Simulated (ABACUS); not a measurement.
**Run report: Be, band-structure run**

Be (P6₃/mmc, 2 atoms in the cell), computed with Kohn-Sham DFT of a periodic cell, rSCAN, SG15 ONCV 1.2 PBE, no spin polarisation (ABACUS 3.10.1).

The structure derives from an entry of the Crystallography Open Database. It belongs to a series of runs on one base structure; here: bands on the converged density.

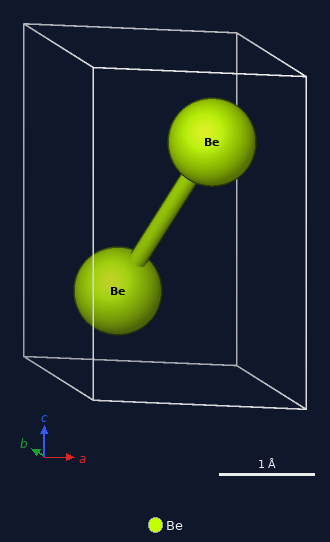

The structure (ball-and-stick view of the cell of the calculation, seen slightly off an axis). Near neighbours in the crystal (not all of them lie inside the picture): Be has 12 Be at 2.23 to 2.29 Å.

## Input file
```
INPUT_PARAMETERS
suffix              Be
calculation         nscf
basis_type          pw
pseudo_dir          ./
symmetry            -1
dft_functional      MGGA_X_RSCAN+MGGA_C_RSCAN
ecutwfc             103.0
pseudo_rcut         10
nspin               1
nbands              14
ks_solver           dav
smearing_method     fd
smearing_sigma      0.00367493
scf_thr             1e-08
scf_nmax            100
mixing_type         broyden
mixing_beta         0.7
mixing_tau          1
init_chg            file
pw_diag_thr         1e-07
out_band            1
kpar                4
```

## File STRU
```
ATOMIC_SPECIES
Be 9.0122 Be_ONCV_PBE-1.2.upf

LATTICE_CONSTANT
1.8897261246

LATTICE_VECTORS
2.2853000000 0.0000000000 0.0000000000
-1.1426500000 1.9791278553 0.0000000000
0.0000000000 0.0000000000 3.5842000000

ATOMIC_POSITIONS
Direct

Be
0.0
2
0.6666666667 0.3333333333 0.7500000000 1 1 1
0.3333333333 0.6666666667 0.2500000000 1 1 1
```

## File KPT
```
K_POINTS
12
Line
0.00000000 0.00000000 0.00000000 10 // G
0.50000000 0.00000000 0.00000000 10 // M
0.33333333 0.33333333 0.00000000 10 // K
0.00000000 0.00000000 0.00000000 10 // G
0.00000000 0.00000000 0.50000000 10 // A
0.50000000 0.00000000 0.50000000 10 // L
0.33333333 0.33333333 0.50000000 10 // H
0.00000000 0.00000000 0.50000000 1 // A
0.50000000 0.00000000 0.50000000 10 // L
0.50000000 0.00000000 0.00000000 1 // M
0.33333333 0.33333333 0.00000000 10 // K
0.33333333 0.33333333 0.50000000 1 // H
```

Hardware: 4 threads of Intel Xeon (Sapphire Rapids), 16 GiB of memory available, shared host.

Launch command:
```bash
OMP_NUM_THREADS=1 mpirun -np 4 abacus > log
```

## Output
```
ABACUS v3.10.1

               Atomic-orbital Based Ab-initio Computation at UStc

 ------------------------------------------------------------------------------------

 READING GENERAL INFORMATION
                           global_out_dir = OUT.Be/
                           global_in_card = INPUT
                               pseudo_dir = ./
                              orbital_dir =
                                    DSIZE = 4
                                    GSIZE = 1

 READING UNITCELL INFORMATION
                                    ntype = 1
                  lattice constant (Bohr) = 1.88973
              lattice constant (Angstrom) = 1

 READING ATOM TYPE 1
                               atom label = Be
                      L=0, number of zeta = 1
                      L=1, number of zeta = 1
                      L=2, number of zeta = 1
             number of atom for this type = 2

                        TOTAL ATOM NUMBER = 2
DIRECT COORDINATES
    atom                   x                   y                   z     mag                  vx                  vy                  vz
taud_Be1            0.6666666667        0.3333333333        0.7500000000  0.0000        0.0000000000        0.0000000000        0.0000000000
taud_Be2            0.3333333333        0.6666666667        0.2500000000  0.0000        0.0000000000        0.0000000000        0.0000000000

                          Volume (Bohr^3) = 109.397
                             Volume (A^3) = 16.211

 Lattice vectors: (Cartesian coordinate: in unit of a_0)
              +2.2853                  +0                  +0
             -1.14265            +1.97913                  +0
                   +0                  +0             +3.5842
 Reciprocal vectors: (Cartesian coordinate: in unit of 2 pi/a_0)
            +0.437579           +0.252637                  -0
                   -0           +0.505273                  -0
                   +0                  -0           +0.279002
 The esolver type has been set to : ksdft_pw

                PAO radial cut off (Bohr) = 10

 Read in pseudopotential file is Be_ONCV_PBE-1.2.upf
                     pseudopotential type = NC
          exchange-correlation functional = PBE
                 nonlocal core correction = 0
                        valence electrons = 4
                                     lmax = 1
                           number of zeta = 0
                     number of projectors = 4
                           L of projector = 0
                           L of projector = 0
                           L of projector = 1
                           L of projector = 1
 XC functional updated to : MGGA_X_RSCAN+MGGA_C_RSCAN
          exchange-correlation functional = MGGA_X_RSCAN+MGGA_C_RSCAN
     initial pseudo atomic orbital number = 0

 SETUP THE ELECTRONS NUMBER
            electron number of element Be = 4
      total electron number of element Be = 8
            AUTOSET number of electrons:  = 8
                           occupied bands = 4
                                   NBANDS = 14
                                   NLOCAL = 18

%%%%%%%%%%%%%%%%%%%%%%%%%%%%%%%%%%%%%%%%%%%%%%%%%%%%%%%%%%%%%%%%%%%%%%%%%%%%%%%%%%%%%%%%%%%%%%%%%%%%%%%%%%
 Warning: the number of valence electrons in pseudopotential > 2 for Be: [He] 2s2
 Pseudopotentials with additional electrons can yield (more) accurate outcomes, but may be less efficient.
 If you're confident that your chosen pseudopotential is appropriate, you can safely ignore this warning.
%%%%%%%%%%%%%%%%%%%%%%%%%%%%%%%%%%%%%%%%%%%%%%%%%%%%%%%%%%%%%%%%%%%%%%%%%%%%%%%%%%%%%%%%%%%%%%%%%%%%%%%%%%

 SETUP THE PLANE WAVE BASIS
 energy cutoff for charge/potential (unit:Ry) = 412
            fft grid for charge/potential = [ 27, 27, 45 ]
                        fft grid division = [ 1, 1, 1 ]
        big fft grid for charge/potential = [ 27, 27, 45 ]
                                     nbxx = 32805
                                     nrxx = 32805

 SETUP PLANE WAVES FOR CHARGE/POTENTIAL
                    number of plane waves = 15355
                         number of sticks = 517

 PARALLEL PW FOR CHARGE/POTENTIAL
     PROC   COLUMNS(POT)             PW
        1            517          15355
 --------------- sum -------------------
        1            517          15355
                            number of |g| = 798
                                  max |g| = 37.2467
                                  min |g| = 0

----------- Double Check Mixing Parameters Begin ------------
mixing_type: broyden
mixing_beta: 0.7
mixing_gg0: 1
mixing_gg0_min: 0.1
mixing_ndim: 8
----------- Double Check Mixing Parameters End ------------

 SETUP K-POINTS
                                    nspin = 1
                                   nkstot = 93
K-POINTS DIRECT COORDINATES
 KPOINTS    DIRECT_X    DIRECT_Y    DIRECT_Z  WEIGHT
       1  0.00000000  0.00000000  0.00000000  1.0000
       2  0.05000000  0.00000000  0.00000000  1.0000
       3  0.10000000  0.00000000  0.00000000  1.0000
       4  0.15000000  0.00000000  0.00000000  1.0000
       5  0.20000000  0.00000000  0.00000000  1.0000
       6  0.25000000  0.00000000  0.00000000  1.0000
       7  0.30000000  0.00000000  0.00000000  1.0000
       8  0.35000000  0.00000000  0.00000000  1.0000
       9  0.40000000  0.00000000  0.00000000  1.0000
      10  0.45000000  0.00000000  0.00000000  1.0000
      11  0.50000000  0.00000000  0.00000000  1.0000
      12  0.48333333  0.03333333  0.00000000  1.0000
      13  0.46666667  0.06666667  0.00000000  1.0000
      14  0.45000000  0.10000000  0.00000000  1.0000
      15  0.43333333  0.13333333  0.00000000  1.0000
      16  0.41666666  0.16666666  0.00000000  1.0000
      17  0.40000000  0.20000000  0.00000000  1.0000
      18  0.38333333  0.23333333  0.00000000  1.0000
      19  0.36666666  0.26666666  0.00000000  1.0000
      20  0.35000000  0.30000000  0.00000000  1.0000
      21  0.33333333  0.33333333  0.00000000  1.0000
      22  0.30000000  0.30000000  0.00000000  1.0000
      23  0.26666666  0.26666666  0.00000000  1.0000
      24  0.23333333  0.23333333  0.00000000  1.0000
      25  0.20000000  0.20000000  0.00000000  1.0000
      26  0.16666666  0.16666666  0.00000000  1.0000
      27  0.13333333  0.13333333  0.00000000  1.0000
      28  0.10000000  0.10000000  0.00000000  1.0000
      29  0.06666667  0.06666667  0.00000000  1.0000
      30  0.03333333  0.03333333  0.00000000  1.0000
[... 63 further k points ...]

           k-point number in this process = 24
       minimum distributed K point number = 23

[... K-POINTS CARTESIAN COORDINATES: 24 rows ...]

[... K-POINTS DIRECT COORDINATES: 24 rows ...]

 SETUP PLANE WAVES FOR WAVE FUNCTIONS
     energy cutoff for wavefunc (unit:Ry) = 103
              fft grid for wave functions = [ 27, 27, 45 ]
                    number of plane waves = 2549
                         number of sticks = 163

 PARALLEL PW FOR WAVE FUNCTIONS
     PROC   COLUMNS(POT)             PW
        1            163           2549
 --------------- sum -------------------
        1            163           2549

 SETUP NONLOCAL PSEUDOPOTENTIALS IN PLANE WAVE BASIS
 Be non-local projectors:
 projector 1 L=0
 projector 2 L=0
 projector 3 L=1
 projector 4 L=1
      TOTAL NUMBER OF NONLOCAL PROJECTORS = 16

 Init Non-Local PseudoPotential table :
 Init Non-Local-Pseudopotential done.

                                     npwx = 1951

 -------------------------------------------
 NONSELF-CONSISTENT
 -------------------------------------------
                                 init_chg = file
 try to read charge from file
 Read in the charge density: OUT.Be//Be-CHARGE-DENSITY.restart
 try to read kinetic energy density from file
 Read in the kinetic energy density: OUT.Be//Be-TAU-DENSITY.restart

 PW ALGORITHM --------------- ION=   1  ELEC=   1--------------------------------
 k(1/93) Iter steps (avg)=17 threshold=1e-07
 k(2/93) Iter steps (avg)=18 threshold=1e-07
 k(3/93) Iter steps (avg)=19 threshold=1e-07
 k(4/93) Iter steps (avg)=19 threshold=1e-07
 k(5/93) Iter steps (avg)=18 threshold=1e-07
 k(6/93) Iter steps (avg)=17 threshold=1e-07
 k(7/93) Iter steps (avg)=15 threshold=1e-07
 k(8/93) Iter steps (avg)=17 threshold=1e-07
 k(9/93) Iter steps (avg)=14 threshold=1e-07
 k(10/93) Iter steps (avg)=13 threshold=1e-07
 k(11/93) Iter steps (avg)=12 threshold=1e-07
 k(12/93) Iter steps (avg)=13 threshold=1e-07
 k(13/93) Iter steps (avg)=12 threshold=1e-07
 k(14/93) Iter steps (avg)=14 threshold=1e-07
 k(15/93) Iter steps (avg)=15 threshold=1e-07
 k(16/93) Iter steps (avg)=14 threshold=1e-07
 k(17/93) Iter steps (avg)=15 threshold=1e-07
 k(18/93) Iter steps (avg)=18 threshold=1e-07
 k(19/93) Iter steps (avg)=23 threshold=1e-07
 k(20/93) Iter steps (avg)=17 threshold=1e-07
 k(21/93) Iter steps (avg)=16 threshold=1e-07
 k(22/93) Iter steps (avg)=18 threshold=1e-07
 k(23/93) Iter steps (avg)=14 threshold=1e-07
 k(24/93) Iter steps (avg)=14 threshold=1e-07
[... levels at 24 k points of this process ...]

 Density error is 0.00000000000
                          Error Threshold = 1.00000000000e-07
----------------------------------------------------------
     Energy           Rydberg                 eV
----------------------------------------------------------
 E_KohnSham     -53.2265802368       -724.1847762741
 E_KS(sigma->0) -53.2261761929       -724.1792789756
 E_Harris       -53.2265802368       -724.1847762741
 E_band         -26.1832495099       -356.2413854897
 E_one_elec     -25.9963162878       -353.6980285238
 E_Hartree      5.5923627567         76.0879987741
 E_xc           -8.4804782604        -115.3828261064
 E_Ewald        -24.3413403576       -331.1809258209
 E_entropy(-TS) -0.0008080877        -0.0109945971
 E_descf        0.0000000000         0.0000000000
 E_exx          0.0000000000         0.0000000000
 E_Fermi        0.5769980914         7.8504617786
----------------------------------------------------------

 charge density convergence is achieved
 final etot is -724.18477627 eV
 EFERMI = 7.8504617786 eV

 STATE ENERGY(eV) AND OCCUPATIONS    NSPIN == 1
 1/24 kpoint (Cartesian) = 0.0000 0.0000 0.0000 (1911 pws)
       1       -92.8723      0.0215054
       2       -92.8429      0.0215054
       3       -2.97860      0.0215054
       4        4.24701      0.0215054
       5        10.1760    1.36016e-22
       6        25.6116        0.00000
       7        25.6116        0.00000
       8        28.6266        0.00000
       9        28.6266        0.00000
      10        30.9233        0.00000
      11        36.9553        0.00000
      12        38.3212        0.00000
      13        38.3212        0.00000
      14        40.0138        0.00000

 2/24 kpoint (Cartesian) = 0.021879 0.012632 0.0000 (1910 pws)
       1       -92.8718      0.0215054
       2       -92.8428      0.0215054
       3       -2.90378      0.0215054
       4        4.34520      0.0215054
       5        10.1967    8.98715e-23
       6        24.9830        0.00000
       7        25.1230        0.00000
       8        28.6426        0.00000
       9        28.9037        0.00000
      10        30.7765        0.00000
      11        35.6323        0.00000
      12        38.4064        0.00000
      13        39.0218        0.00000
      14        39.9655        0.00000

 3/24 kpoint (Cartesian) = 0.043758 0.025264 0.0000 (1898 pws)
       1       -92.8703      0.0215054
       2       -92.8422      0.0215054
       3       -2.67923      0.0215054
       4        4.63957      0.0215054
       5        10.2547    2.81710e-23
       6        23.3986        0.00000
       7        24.1017        0.00000
       8        28.6443        0.00000
       9        29.2466        0.00000
      10        30.2753        0.00000
      11        33.6719        0.00000
      12        38.3339        0.00000
      13        38.8949        0.00000
      14        39.7595        0.00000

 4/24 kpoint (Cartesian) = 0.065637 0.037895 0.0000 (1888 pws)
       1       -92.8679      0.0215054
       2       -92.8415      0.0215054
       3       -2.30469      0.0215054
       4        5.12938      0.0215054
       5        10.3336    5.80901e-24
       6        21.3739        0.00000
       7        22.9812        0.00000
       8        28.5188        0.00000
       9        29.2279        0.00000
      10        29.2601        0.00000
      11        31.6154        0.00000
      12        37.3252        0.00000
      13        38.2274        0.00000
      14        40.0676        0.00000

 5/24 kpoint (Cartesian) = 0.087516 0.050527 0.0000 (1906 pws)
       1       -92.8649      0.0215054
       2       -92.8406      0.0215054
       3       -1.78001      0.0215054
       4        5.81319      0.0215054
       5        10.3902    1.87338e-24
       6        19.2914        0.00000
       7        21.9184        0.00000
       8        27.6204        0.00000
       9        27.8415        0.00000
      10        28.8770        0.00000
      11        30.0993        0.00000
      12        35.5927        0.00000
      13        38.5486        0.00000
      14        39.8583        0.00000

 6/24 kpoint (Cartesian) = 0.10939 0.063159 0.0000 (1904 pws)
       1       -92.8614      0.0215054
       2       -92.8397      0.0215054
       3       -1.10568      0.0215054
       4        6.68844      0.0215054
       5        10.3208    7.50901e-24
       6        17.4365    1.17283e-85
       7        20.9756        0.00000
       8        25.4966        0.00000
       9        26.2269        0.00000
      10        28.3696        0.00000
      11        29.6295        0.00000
      12        34.4512        0.00000
      13        38.7600        0.00000
      14        39.1105        0.00000

[... levels at 18 further k points ...]

 --------------------------------------------
 !FINAL_ETOT_IS -724.1847762741271 eV
 --------------------------------------------

 Output bands in file: OUT.Be/BANDS_1.dat
```

## Standard output
```
ABACUS v3.10.1

               Atomic-orbital Based Ab-initio Computation at UStc

 dft_functional readin is: MGGA_X_RSCAN+MGGA_C_RSCAN
 dft_functional in pseudopot file is: PBE
 Please make sure this is what you need

%%%%%%%%%%%%%%%%%%%%%%%%%%%%%%%%%%%%%%%%%%%%%%%%%%%%%%%%%%%%%%%%%%%%%%%%%%%%%%%%%%%%%%%%%%%%%%%%%%%%%%%%%
 Warning: the number of valence electrons in pseudopotential > 2 for Be: [He] 2s2
 Pseudopotentials with additional electrons can yield (more) accurate outcomes, but may be less efficient.
 If you're confident that your chosen pseudopotential is appropriate, you can safely ignore this warning.
%%%%%%%%%%%%%%%%%%%%%%%%%%%%%%%%%%%%%%%%%%%%%%%%%%%%%%%%%%%%%%%%%%%%%%%%%%%%%%%%%%%%%%%%%%%%%%%%%%%%%%%%%

 UNIFORM GRID DIM        : 27 * 27 * 45
 UNIFORM GRID DIM(BIG)   : 27 * 27 * 45
func,idMGGA_X_RSCAN 493
func,idMGGA_C_RSCAN 494
 ---------------------------------------------------------
 ---------------------------------------------------------
 SPIN    KPOINTS         PROCESSORS  THREADS
 1       93              4           4
 ---------------------------------------------------------
 Use plane wave basis
 ---------------------------------------------------------
 ELEMENT NATOM       XC
 Be      2
 ---------------------------------------------------------
 Initial plane wave basis and FFT box
 ---------------------------------------------------------
 -------------------------------------------
 NONSELF-CONSISTENT :
 -------------------------------------------
 START CHARGE      : file
 ITER       ETOT/eV          EDIFF/eV         DRHO         DKIN     TIME/s
 DA1     -7.24184776e+02   0.00000000e+00   0.0000e+00   0.0000e+00   9.36
```

## Summary

```csv
quantity,value
outcome,converged
space group (tolerance 0.01 Å),P6₃/mmc (194)
electrons treated,8
Fermi energy of the self-consistent step,9.580 eV
wall time,9.8 s (CPU time 39 s)
peak memory,0.36 GiB
```
